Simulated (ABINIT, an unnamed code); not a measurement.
# GaP (F-43m): third-order response

Aim: Raman and infrared lines of GaP (F-43m).

Program: ABINIT 10.8.3. Level of theory: DFT LDA, scalar-relativistic, plane waves, HGH norm-conserving pseudopotentials. Results are calculated unless marked as measured.

**Measured values to reproduce.**

“Temperature dependence of the optical phonon reflection band in GaP” (2021, arxiv:2105.06662) quotes from earlier work for GaP, zinc blende (literature value (Refs. 34, 36)): static dielectric constant (static dielectric constant (paper prints symbol eps_inf but compares …) 11.147 [Literature value printed with the symbol eps_inf, but compared with the static constant …]; Raman mode (TO at Gamma) 367.3 cm⁻¹ at 300 K; infrared mode (TO at Gamma) 366.3 ± 0.3 cm⁻¹ at 300 K.

Most raw output is cut from this account.

**1. Set-up**

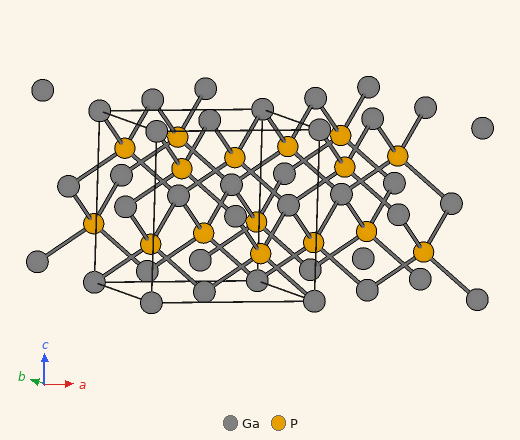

Start, viewed slightly off an axis; gallium grey, phosphorus orange. 2×2×1 cells are drawn. This picture shows the conventional cell, with its axes. Bonds to atoms that aren't drawn are left out. Some periodic images of atoms are drawn too.

**2. Relaxation**

The harmonic expansion starts where the forces on the atoms vanish, and stress shifts the frequencies, so cell and atoms are relaxed with tight thresholds.

The starting cell comes from a relaxation made beforehand in the unnamed code (LDA, PseudoDojo NC).

relax.abi

```
# relaxation
ionmov 2
optcell 2
ecutsm 0.5
dilatmx 1.08
ntime 40
tolmxf 2.0d-06
tolvrs 1.0d-14
prtwf 0
prtden 0
chksymtnons 0

# basis, mesh and filling
ecut 24.0
ixc 7
ngkpt 8 8 8
nshiftk 1
shiftk 0.0 0.0 0.0
istwfk *1
occopt 1
nband 4
nstep 100
diemac 9.0
prtebands 0
prtgsr 0

# cell and atoms
acell 7.199588386 7.199588386 7.199588386
rprim 
    0.0 0.7071067812 0.7071067812
    0.7071067812 0.0 0.7071067812
    0.7071067812 0.7071067812 0.0
ntypat 2
znucl 31 15
natom 2
typat 1 2
xred 
    0.0 0.0 0.0
    0.25 0.25 0.25
pp_dirpath "./pseudo"
pseudos "Ga.hgh, P.hgh"
```

Launch:

```sh
$ OMP_NUM_THREADS=1 mpirun -n 2 abinit relax.abi > relax.log
```

Step by step:

| step | energy less that of the first step (eV) | largest force (eV/Å) | volume (Å³) |
| --- | --- | --- | --- |
| 1 | 0.0000 | 0.0000 | 39.10 |
| 2 | -0.0068 | 0.0000 | 38.72 |
| 3 | -0.0151 | 0.0000 | 37.59 |
| 4 | -0.0152 | 0.0000 | 37.65 |
| 5 | -0.0152 | 0.0000 | 37.65 |

| conventional cell, symmetrised | before | after | change |
| --- | --- | --- | --- |
| a (Å) | 5.388 | 5.320 | -1.3 % |
| b (Å) | 5.388 | 5.320 | -1.3 % |
| c (Å) | 5.388 | 5.320 | -1.3 % |
| volume (Å³/atom) | 19.55 | 18.83 | -3.7 % |

The relaxed structure:

```xyz
2
Lattice="0.0000 2.6602 2.6602 2.6602 0.0000 2.6602 2.6602 2.6602 0.0000" Properties=species:S:1:pos:R:3 pbc="T T T"
Ga    0.0000    0.0000    0.0000
P     1.3301    1.3301    1.3301
```

This step gave:

| Quantity | Value |
| --- | --- |
| volume per atom | 18.83 Å³ |
| pressure | -1.03e-5 GPa |

The volume changes by -3.7 % from the cell with which this run began.

**3. Ground state**

First-order wavefunctions inherit every error of the ground state, hence the very tight tolvrs. The mesh is shifted off Γ, since shifted meshes converge sums over the zone faster.

gs.abi

```
# ground state
tolvrs 1.0d-16
prtden 1
prtwf 1

# basis, mesh and filling
ecut 24.0
ixc 7
ngkpt 6 6 6
nshiftk 4
shiftk 
    0.5 0.5 0.5
    0.5 0.0 0.0
    0.0 0.5 0.0
    0.0 0.0 0.5
istwfk *1
occopt 1
nband 4
nstep 100
diemac 9.0
prtebands 0
prtgsr 0

# cell and atoms
acell 7.109317385 7.109317385 7.109317385
rprim 
    0.0 0.7071067812 0.7071067812
    0.7071067812 0.0 0.7071067812
    0.7071067812 0.7071067812 0.0
ntypat 2
znucl 31 15
natom 2
typat 1 2
xred 
    0.0 0.0 0.0
    0.25 0.25 0.25
pp_dirpath "./pseudo"
pseudos "Ga.hgh, P.hgh"
```

Launch:

```sh
$ OMP_NUM_THREADS=1 mpirun -n 2 abinit gs.abi > gs.log
```

Read from the output:

```
pressure : -0.1213 GPa
```

The cell stands at -0.12 GPa: the relaxation ran with a smoothed cutoff and on another k mesh.

**4. The gap at rest**

Empty bands on the ground state's density check that the gap assumed so far is there in this cell.

gap.abi

```
# empty bands on the ground state's density
iscf -2
getden_filepath "gso_DEN"
tolwfr 1.0d-12
nbdbuf 2
prtwf 0

# basis, mesh and filling
ecut 24.0
ixc 7
ngkpt 8 8 8
nshiftk 1
shiftk 0.0 0.0 0.0
istwfk *1
occopt 1
nband 8
nstep 100
diemac 9.0
prtebands 0
prtgsr 0

# cell and atoms
acell 7.109317385 7.109317385 7.109317385
rprim 
    0.0 0.7071067812 0.7071067812
    0.7071067812 0.0 0.7071067812
    0.7071067812 0.7071067812 0.0
ntypat 2
znucl 31 15
natom 2
typat 1 2
xred 
    0.0 0.0 0.0
    0.25 0.25 0.25
pp_dirpath "./pseudo"
pseudos "Ga.hgh, P.hgh"
```

Launch:

```sh
$ OMP_NUM_THREADS=1 mpirun -n 2 abinit gap.abi > gap.log
```

Numbers from this step:

```yaml
gap_on_the_k_mesh: 1.454 eV
```

In this cell the gap on the mesh is 1.5 eV, indirect (smallest direct 2.4 eV), so fixed occupations hold.

**5. Linear response at Γ**

The derivative of the wavefunctions by k comes first, since the response to a field is built on it; then the field and the displacements that symmetry doesn't supply are solved at q = 0. By the 2n+1 theorem the first-order wavefunctions also give third derivatives: Raman tensors and the non-linear susceptibility.

It reads the wavefunctions written in step 3.

dfpt_gamma.abi

```
ndtset 3

# common to the responses
getwfk_filepath "gso_WFK"
kptopt 2
nqpt 1
qpt 0.0 0.0 0.0
asr 0
chneut 0

# d/dk
rfelfd1 2
rfdir1 1 1 1
iscf1 -3
tolwfr1 1.0d-20

# displacements, field
rfphon2 1
rfatpol2 1 2
rfdir2 1 1 1
rfelfd2 3
getddk2 1
tolvrs2 1.0d-10
prepanl2 1
prtden2 1

# third order
optdriver3 5
getden_filepath3 "gso_DEN"
get1den3 2
get1wf3 2
getddk3 1
d3e_pert1_elfd3 1
d3e_pert1_phon3 1
d3e_pert1_atpol3 1 2
d3e_pert1_dir3 1 1 1
d3e_pert2_elfd3 1
d3e_pert2_dir3 1 1 1
d3e_pert3_elfd3 1
d3e_pert3_dir3 1 1 1
usepead3 1
tolvrs3 1.0d-10

# basis, mesh and filling
ecut 24.0
ixc 7
ngkpt 6 6 6
nshiftk 4
shiftk 
    0.5 0.5 0.5
    0.5 0.0 0.0
    0.0 0.5 0.0
    0.0 0.0 0.5
istwfk *1
occopt 1
nband 4
nstep 100
diemac 9.0
prtebands 0
prtgsr 0

# cell and atoms
acell 7.109317385 7.109317385 7.109317385
rprim 
    0.0 0.7071067812 0.7071067812
    0.7071067812 0.0 0.7071067812
    0.7071067812 0.7071067812 0.0
ntypat 2
znucl 31 15
natom 2
typat 1 2
xred 
    0.0 0.0 0.0
    0.25 0.25 0.25
pp_dirpath "./pseudo"
pseudos "Ga.hgh, P.hgh"
```

Launch:

```sh
$ OMP_NUM_THREADS=1 mpirun -n 2 abinit dfpt_gamma.abi > dfpt_gamma.log
```

Read from the output:

| Quantity | Value |
| --- | --- |
| miss of the charge sum rule | 0.007599 e |
| largest acoustic frequency at the zone centre before the sum rule | 0.79 cm⁻¹ |
| highest optical zone-centre mode (no LO-TO term) | 369.4 cm⁻¹ |
| lowest optical zone-centre mode | 369.4 cm⁻¹ |
| mean high-frequency dielectric constant | 9.943 |
| largest Born charge in size (third of the trace) | 2.026 e |

Born charge (rows field, columns displacement), before the sum rule (e), principal values of the symmetric part by kind of site:

| atom | atoms with these values | low | middle | high | mean |
| --- | --- | --- | --- | --- | --- |
| Ga1 | 1 | 2.02 | 2.02 | 2.02 | 2.02 |
| P2 | 1 | -2.03 | -2.03 | -2.03 | -2.03 |

In full for P2:

```
-2.03  0.00  0.00
 0.00 -2.03  0.00
 0.00  0.00 -2.03
```

High-frequency dielectric tensor:

```
9.94 0.00 0.00
0.00 9.94 0.00
0.00 0.00 9.94
```

The acoustic modes at Γ come out as far as 0.8 cm⁻¹ from zero, where they should vanish, a small numerical error; the Born charges miss their sum rule by 0.0076 e, which is good.

**6. Modes with the sum rule**

anaddb reads the merged derivatives, imposes the acoustic sum rule and charge neutrality, and adds the LO-TO term along chosen directions.

anaddb.abi

```
ddb_filepath "gamma_DDB"
output_file "anaddb.abo"
outdata_prefix "anaddb"
asr 1
chneut 1
enunit 2
eivec 1
nph1l 1
qph1l 0.0 0.0 0.0 1.0
dieflag 1
nph2l 3
qph2l 
    1.0 0.0 0.0 0.0
    0.0 0.0 1.0 0.0
    1.0 1.0 1.0 0.0
nlflag 1
ramansr 1
alphon 1
prtmbm 1
```

mrgddb.in

```
gamma_DDB
merged
3
dfpt_gammao_DS2_DDB
dfpt_gammao_DS3_DDB
gso_DDB
```

Launch:

```sh
$ mrgddb < mrgddb.in > mrgddb.log
$ OMP_NUM_THREADS=1 anaddb anaddb.abi > anaddb.log
```

Read from the output:

| Quantity | Value |
| --- | --- |
| mean static dielectric constant | 11.77 |
| highest mode moved by the LO-TO term | 401.9 cm⁻¹ |

No LO-TO term; unit eigenvectors of the mass-weighted matrix, from anaddb's displacements. Modes at Γ, with each element's share of the kinetic energy:

| mode | frequency (cm⁻¹) | symmetry | Ga % | P % |
| --- | --- | --- | --- | --- |
| 1 | 0.0 | acoustic | 69 | 31 |
| 2 | 0.0 | acoustic | 69 | 31 |
| 3 | 0.0 | acoustic | 69 | 31 |
| 4 | 369.4 | T2 | 31 | 69 |
| 5 | 369.4 | T2 | 31 | 69 |
| 6 | 369.4 | T2 | 31 | 69 |

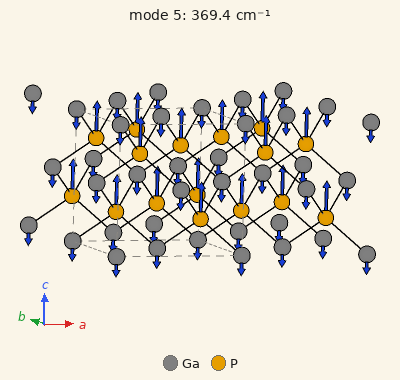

Displacement patterns of mode 5 at Γ; arrows are exaggerated. Bonds to atoms that aren't drawn are left out. 2×2×1 conventional cells are drawn. Some periodic images of atoms are drawn too.

Trace of the oscillator strength, degenerate modes summed. Infrared lines, with heights relative to the strongest:

| position (cm⁻¹) | lines merged | IR intensity, relative |
| --- | --- | --- |
| 369 | 3 | 100 |

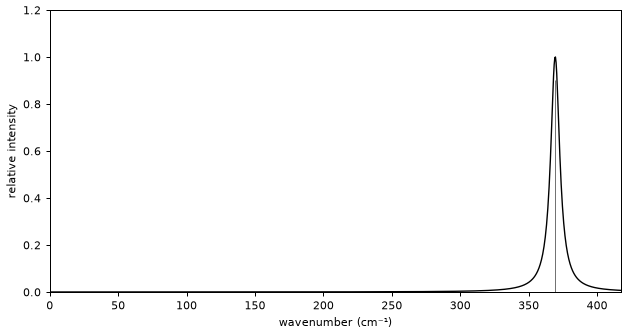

The infrared spectrum, broadened with Lorentzians of width 8 cm⁻¹; bars mark the lines.

From anaddb's Raman susceptibilities, degenerate modes summed; transverse modes, the longitudinal lines of polar modes are not listed. Lines of the Raman spectrum (strongest = 100):

| position (cm⁻¹) | lines merged | Raman activity (Å⁴/amu), powder, relative |
| --- | --- | --- |
| 369 | 3 | 100 |

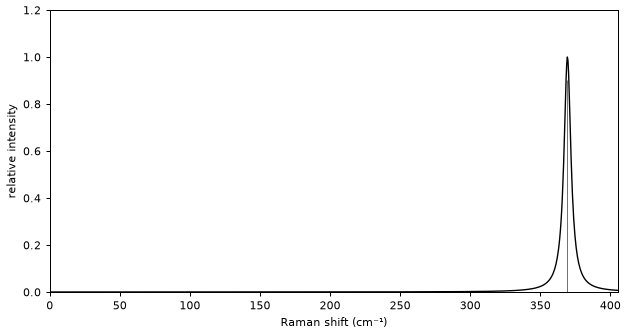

The Raman spectrum, broadened with Lorentzians of width 6 cm⁻¹; bars mark the lines.

Static dielectric tensor (ions relaxed, fixed cell):

```
11.77  0.00  0.00
 0.00 11.77  0.00
 0.00  0.00 11.77
```

Non-linear optical d (pm/V). Tensor:

| field along | xx | yy | zz | yz | xz | xy |
| --- | --- | --- | --- | --- | --- | --- |
| x | 0 | 0 | 0 | 33.2 | 0 | 0 |
| y | 0 | 0 | 0 | 0 | 33.2 | 0 |
| z | 0 | 0 | 0 | 0 | 0 | 33.2 |

The rule moves no optical mode by more than 0.1 cm⁻¹.

**7. Sum rules set otherwise (asr 0)**

Without the rule the raw error of the acoustic modes shows.

anaddb.abi, as its differences from that of step 6:

```diff
@@ -3,4 +3,4 @@
 outdata_prefix "anaddb"
-asr 1
-chneut 1
+asr 0
+chneut 0
 enunit 2
```

mrgddb.in is that of step 6.

Zone-centre frequencies as printed; negative means imaginary. Modes:

| mode | frequency (cm⁻¹) |
| --- | --- |
| 1 | 0.79 |
| 2 | 0.79 |
| 3 | 0.79 |
| 4 | 369.4 |
| 5 | 369.4 |
| 6 | 369.4 |

**8. A second program**

The same cell goes through another code, with its own cutoff. The potentials differ. Its k mesh is centred on Γ.

This step: DFT LDA, scalar-relativistic, plane waves, PseudoDojo norm-conserving pseudopotentials (unnamed code).

input.yaml

```yaml
crystal:
  lattice:
    - [0.0, 2.6601984634, 2.6601984634]
    - [2.6601984634, 0.0, 2.6601984634]
    - [2.6601984634, 2.6601984634, 0.0]
  atoms:
    - { symbol: Ga, position: [0.0, 0.0, 0.0] }
    - { symbol: P, position: [0.25, 0.25, 0.25] }
kpoints:
  mp_grid: { grid: [8, 8, 8] }
hamiltonian:
  xc: lda
  pseudopotentials: { kind: nc, accuracy: standard }
scf:
  occupations: { method: fixed }
output:
  eigenvalues: true
phonons:
  method: dfpt
  dielectric: true
  rigid_motions: translations
  raman: true
```

Launch:

```sh
$ dft run input.yaml --threads 2 --pin off --max-ram 4096MiB --backend cpu --events-out ev --progress --plain --runs-dir out
```

Elapsed: 99 s, on 2 threads; peak memory 0.93 GiB.

Read from the output:

| Property | Result |
| --- | --- |
| gap on the k-mesh | 1.358 eV |
| sum-rule residual before enforcement | 5.86e-4 eV/Å² |
| miss of the charge sum rule | 0.001023 e |
| estimated error of the dielectric tensor | 0.03353 |
| estimated error of the Born charges | 0.01498 e |
| highest optical zone-centre mode (no LO-TO term) | 382.3 cm⁻¹ |
| lowest optical zone-centre mode | 382.3 cm⁻¹ |
| mean high-frequency dielectric constant | 10.43 |
| largest Born charge in size (third of the trace) | 1.984 e |
| mean static dielectric constant | 12.07 |
| highest mode moved by the LO-TO term | 411.3 cm⁻¹ |

Transverse modes. Infrared lines, with heights relative to the strongest:

| position (cm⁻¹) | label | IR intensity ((D/Å)²/amu), degenerate modes summed, relative |
| --- | --- | --- |
| 382 | T2 | 100 |

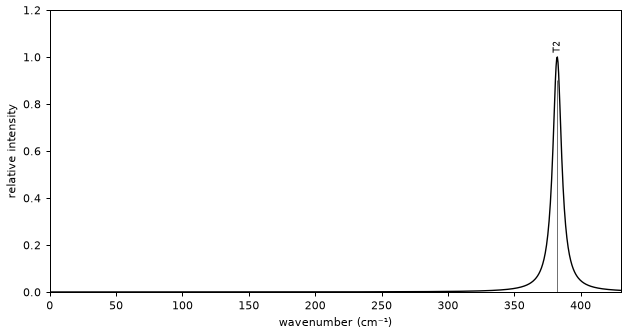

The infrared spectrum, broadened with Lorentzians of width 8 cm⁻¹; bars mark the lines.

Activity x (w_L - w)^4 (n + 1)/w, 532 nm, 300 K. Lines of the Raman spectrum (strongest = 100):

| position (cm⁻¹) | label | Stokes intensity, strongest 100 |
| --- | --- | --- |
| 382 | T2 | 100 |

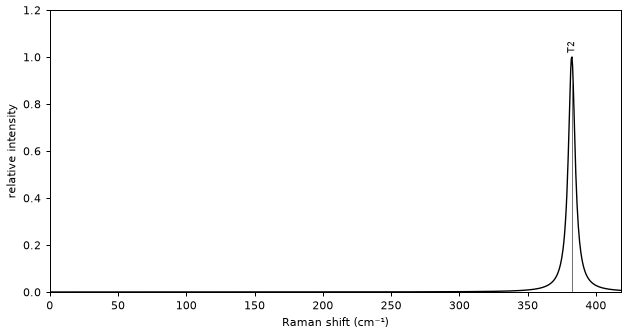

The Raman spectrum, broadened with Lorentzians of width 6 cm⁻¹; bars mark the lines.

The log warns that the force constants on this k mesh are to be taken as unconverged.

**9. Side by side: ABINIT HGH and the unnamed code, PseudoDojo**

Numbers from this step:

- root-mean-square difference: 12.9 cm⁻¹
- largest difference: 12.9 cm⁻¹

Optical modes, paired by symmetry label. Frequencies side by side, by row:

| q (reciprocal lattice) | mode | ABINIT HGH (cm⁻¹) | unnamed code, PseudoDojo (cm⁻¹) |
| --- | --- | --- | --- |
| 0 0 0 | 4 | 369.4 | 382.3 |
| 0 0 0 | 5 | 369.4 | 382.3 |
| 0 0 0 | 6 | 369.4 | 382.3 |

The two runs side by side. Further quantities:

| quantity | ABINIT HGH | unnamed code, PseudoDojo |
| --- | --- | --- |
| mean ε∞ | 9.943 | 10.43 |
| largest Born charge in size (e; the first before, the second after the charge sum rule) | 2.026 | 1.984 |
| summed IR intensity ((D/Å)²/amu) | 13.2 | 12.71 |
| summed Raman activity (Å⁴/amu) | 229.3 | 206.6 |

At the zone centre the largest difference (acoustic modes at Γ apart) is 3 % of the highest mode; the summed Raman activity differs by 11 %.

**10. Summary of results**

```json
{"space group after relaxation": "F-43m", "volume per atom": "18.8 Å³", "highest optical zone-centre mode (no LO-TO term)": "369.4 cm⁻¹", "highest mode moved by the LO-TO term": "401.9 cm⁻¹", "mean high-frequency dielectric constant": "9.94", "largest Born charge in size (third of the trace)": "2.03 e", "mean static dielectric constant": "11.8", "imaginary optical modes at the zone centre (no q mesh in this session)": "none", "largest difference from the unnamed code, PseudoDojo": "12.9 cm⁻¹"}
```

What this shows: The largest Raman activity of GaP (F-43m) lies at 369 cm⁻¹ and the strongest infrared line at 369 cm⁻¹ (transverse modes). At the LDA level the optical modes of GaP (F-43m) at the zone centre (no LO-TO term) lie at 369 cm⁻¹. Along the directions run, the highest mode that the macroscopic field moves lies at 402 cm⁻¹. Lattice motion raises the mean dielectric constant from 9.943 to 11.77. The Raman intensities rest on static tensors of the transverse modes; green light lies near or above this gap, where resonance changes them. The Born charge of Ga is 2.019 e against a formal charge of +3: moving the atom carries less polarisation than a rigid ion would, as is usual in tetrahedral, largely covalent crystals. The Lyddane-Sachs-Teller relation holds: (ωLO/ωTO)² is 1.18 and ε₀/ε∞ is 1.18. ABINIT HGH and the unnamed code, PseudoDojo differ by 12.9 cm⁻¹ in the root mean square and by 12.9 cm⁻¹ at most, 3.5 % of the highest mode compared (acoustic modes at Γ left out); the two use different potentials, and the cell was not relaxed for the second set. The mean ε∞ is 9.943 against 10.43, and the potentials differ. These are harmonic frequencies at zero temperature: anharmonic shifts and linewidths and thermal expansion are left out. The HGH files keep few electrons and have no core correction, which is cheap but rough for Ga. The unnamed code's log warns that force constants on this k mesh are to be taken as unconverged.

Comparison with the measured values:

| quantity | measured | LDA norm-conserving, ABINIT |
| --- | --- | --- |
| static dielectric constant (mean of the tensor) | 11.147 | 11.77 (+5.6 %) |
| Raman mode, TO at Gamma (cm⁻¹) | 367.3 | 369 (+0.6 %) |
| infrared mode, TO at Gamma (cm⁻¹) | 366.3 | 369 (+0.8 %) |

Measured values from arxiv:2105.06662 (2021).

Verdict: The static dielectric constant is off by +5.6 %: good agreement. The Raman mode is off by +0.6 %: good agreement. The infrared mode is off by +0.8 %: good agreement. The grades are ours: good and fair within 10 and 25 % for the static dielectric constant, 3 and 7 % for the Raman mode and 3 and 7 % for the infrared mode. For static dielectric constant, Raman mode and infrared mode the calculation has a static lattice, without zero-point motion or thermal expansion (measured at up to 300 K). Limits of convergence are named above.

[Host names and launcher messages were left out of these logs when they were recorded.]

[Logs are printed without paths, hosts, clocks, repeated set-up lines and the standing remarks that a program may print on its own settings, such as how far it seeks lower states.]

[Hosts, paths, dates, database ids (printed as entryN), source tags and the programs' standing remarks are cut or masked in the printed files.]
